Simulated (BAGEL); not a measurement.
# HF/6-31G(d) (density fitting with qzvpp-jkfit, spherical functions) run of C2H2F2 (vinylidene fluoride)

What is the energy change on altering one bond length of C2H2F2 (vinylidene fluoride) at HF/6-31G* (density fitting with qzvpp-jkfit, spherical functions)? 

Program for the calculation: BAGEL 1.2.2.

**Experimental background.**

NIST CCCBDB quotes, for the gas: dipole moment 1.38 D.

The results are compared with them further down.

### Step 1. The system as given

The species is C2H2F2 (6 atoms), meant as a singlet with charge 0. SMILES: `C=C(F)F`. The shape is that of a PBE0-D4/def2-TZVP optimisation.

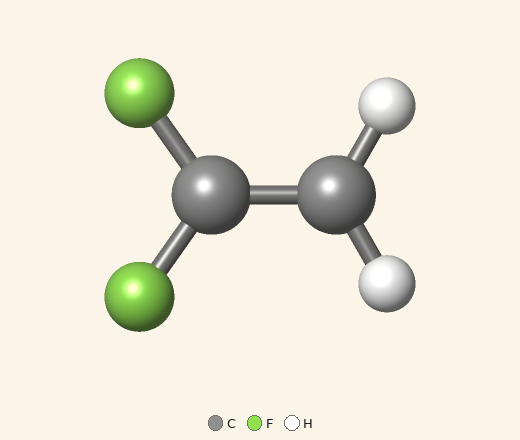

Viewed from a chosen angle; carbon grey, fluorine green, hydrogen white.

### Step 2. The energy at HF/6-31G(d) (density fitting with qzvpp-jkfit, spherical functions)

hf.json reads:

```json
{ "bagel": [

{
  "title": "molecule",
  "basis": "6-31gs.json",
  "df_basis": "qzvpp-jkfit",
  "angstrom": "true",
  "geometry": [
    { "atom": "C", "xyz": [   -0.115900,    0.471000,   -0.544400 ] },
    { "atom": "C", "xyz": [    0.105000,   -0.394600,    0.420100 ] },
    { "atom": "F", "xyz": [   -0.454900,   -0.363600,    1.607600 ] },
    { "atom": "F", "xyz": [    0.919200,   -1.422100,    0.343000 ] },
    { "atom": "H", "xyz": [    0.394200,    0.360600,   -1.488400 ] },
    { "atom": "H", "xyz": [   -0.805600,    1.284800,   -0.384200 ] }
  ]
},
{ "title": "hf" },
{ "title": "print", "file": "orbitals.molden", "orbitals": "true" }

]}
```

The basis set 6-31G* is read from a file made from the Basis Set Exchange's data (not shown).

On the command line:

```
$ BAGEL_NUM_THREADS=1 BAGEL hf.json > hf.out
```

Log:

```text
* using 1 threads per process

  ===============================================================
  ===============================================================

  *** Geometry ***

  { "atom" : "C", "xyz" : [     -0.219019,      0.890061,     -1.028767 ] },
  { "atom" : "C", "xyz" : [      0.198421,     -0.745686,      0.793874 ] },
  { "atom" : "F", "xyz" : [     -0.859636,     -0.687104,      3.037924 ] },
  { "atom" : "F", "xyz" : [      1.737036,     -2.687380,      0.648176 ] },
  { "atom" : "H", "xyz" : [      0.744930,      0.681435,     -2.812668 ] },
  { "atom" : "H", "xyz" : [     -1.522363,      2.427920,     -0.726033 ] },

  Number of auxiliary basis functions:      340

  Since a DF basis is specified, we compute 2- and 3-index integrals:
    o Being stored without compression. Storage requirement is 0.010 GB

  Number of basis functions:       60
  Number of electrons      :       32

    * METHOD: MOLECULE                             0.10

  *** RHF ***

  === Nuclear Repulsion ===
   118.2531916271

      * DIIS with orbital gradients will be used.

  === RHF iteration (6-31gs.json) ===
      0       -275.57458793          0.02511014           0.02
      1       -275.68976569          0.01534074           0.02
      2       -275.73546398          0.00191189           0.02
      3       -275.73686848          0.00047803           0.02
      4       -275.73697582          0.00018546           0.02
      5       -275.73699533          0.00005329           0.02
      6       -275.73699712          0.00003064           0.02
      7       -275.73699754          0.00000662           0.02
      8       -275.73699756          0.00000283           0.02
      9       -275.73699756          0.00000091           0.02
     10       -275.73699756          0.00000026           0.02
     11       -275.73699756          0.00000009           0.02
     12       -275.73699756          0.00000003           0.02
     13       -275.73699756          0.00000001           0.02
     14       -275.73699756          0.00000000           0.02
    * SCF iteration converged.

    * Permanent dipole moment:
           (    0.087506,    -0.342800,     0.382008) a.u.

    * METHOD: HF                                   0.34

    * METHOD: PRINT                                0.01

  ===============================================================
```

Run time: 0.58 s. Hardware: 1 thread of Arm Neoverse V1, shared host.

### Step 3. The distorted shape

input.json reads:

```json
{ "bagel" : [

{
  "title" : "molecule",
  "basis" : "6-31gs.json",
  "df_basis" : "qzvpp-jkfit",
  "angstrom" : true,
  "geometry" : [
    { "atom" : "C", "xyz" : [       0.052064,       0.461700,      -0.900636 ] },
    { "atom" : "C", "xyz" : [       0.272964,      -0.403900,       0.063864 ] },
    { "atom" : "F", "xyz" : [      -0.454900,      -0.363600,       1.607600 ] },
    { "atom" : "F", "xyz" : [       1.087164,      -1.431400,      -0.013236 ] },
    { "atom" : "H", "xyz" : [       0.562164,       0.351300,      -1.844636 ] },
    { "atom" : "H", "xyz" : [      -0.637636,       1.275500,      -0.740436 ] }
  ]
},

{
  "title" : "hf"
},

{
  "title" : "print",
  "file" : "orbitals.molden",
  "orbitals" : true
}

]}
```

The basis set 6-31G* is read from a file made from the Basis Set Exchange's data (not shown).

On the command line:

```
$ BAGEL_NUM_THREADS=1 BAGEL input.json > input.out
```

Log:

```text
* using 1 threads per process

  ===============================================================
  ===============================================================

  *** Geometry ***

  { "atom" : "C", "xyz" : [      0.098387,      0.872487,     -1.701955 ] },
  { "atom" : "C", "xyz" : [      0.515827,     -0.763260,      0.120685 ] },
  { "atom" : "F", "xyz" : [     -0.859636,     -0.687104,      3.037924 ] },
  { "atom" : "F", "xyz" : [      2.054442,     -2.704954,     -0.025012 ] },
  { "atom" : "H", "xyz" : [      1.062336,      0.663861,     -3.485857 ] },
  { "atom" : "H", "xyz" : [     -1.204957,      2.410346,     -1.399221 ] },

  Number of auxiliary basis functions:      340

  Since a DF basis is specified, we compute 2- and 3-index integrals:
    o Being stored without compression. Storage requirement is 0.010 GB

  Number of basis functions:       60
  Number of electrons      :       32

    * METHOD: MOLECULE                             0.10

  *** RHF ***

  === Nuclear Repulsion ===
   108.6187861241

      * DIIS with orbital gradients will be used.

  === RHF iteration (6-31gs.json) ===
      0       -275.42194274          0.02875392           0.02
      1       -275.53851450          0.02273576           0.02
      2       -275.65496304          0.00264677           0.02
      3       -275.65824425          0.00104761           0.02
      4       -275.65873303          0.00037368           0.02
      5       -275.65881454          0.00014053           0.02
      6       -275.65882590          0.00004575           0.02
      7       -275.65882725          0.00001275           0.02
      8       -275.65882732          0.00000688           0.02
      9       -275.65882734          0.00000264           0.02
     10       -275.65882734          0.00000109           0.02
     11       -275.65882734          0.00000051           0.02
     12       -275.65882734          0.00000018           0.02
     13       -275.65882734          0.00000007           0.02
     14       -275.65882734          0.00000003           0.02
     15       -275.65882734          0.00000001           0.02
     16       -275.65882734          0.00000000           0.02
    * SCF iteration converged.

    * Permanent dipole moment:
           (   -0.167398,    -0.456745,     1.137674) a.u.

    * METHOD: HF                                   0.37

    * METHOD: PRINT                                0.01

  ===============================================================
```

Wall time 0.6 s (1 thread of Arm Neoverse V1, shared host).

### Step 4. Summary of results

At HF/6-31G* (density fitting with qzvpp-jkfit, spherical functions):

| quantity | value |
| --- | --- |
| first shape: total energy | -275.73700 Eh |
| first shape: dipole moment | 1.32 D |
| first shape: HOMO energy | -10.49 eV |
| first shape: LUMO energy | 5.34 eV |
| first shape: HOMO–LUMO gap | 15.83 eV |
| distorted shape: total energy | -275.65883 Eh |
| distorted shape: dipole moment | 3.14 D |
| distorted shape: HOMO energy | -11.50 eV |
| distorted shape: LUMO energy | 4.01 eV |
| distorted shape: HOMO–LUMO gap | 15.52 eV |
| energy change with the C2–F3 bond stretched from 1.313 to 1.707 Å | 2.127 eV |

In words: With the C2–F3 bond stretched from 1.313 to 1.707 Å the energy rises by 2.13 eV (205 kJ/mol). The first shape isn't relaxed at this level, so the change isn't measured from a minimum. Experiment gives 1.38 D for the dipole moment (NIST CCCBDB), so the computed value is 0.06 D (4 %) too low.
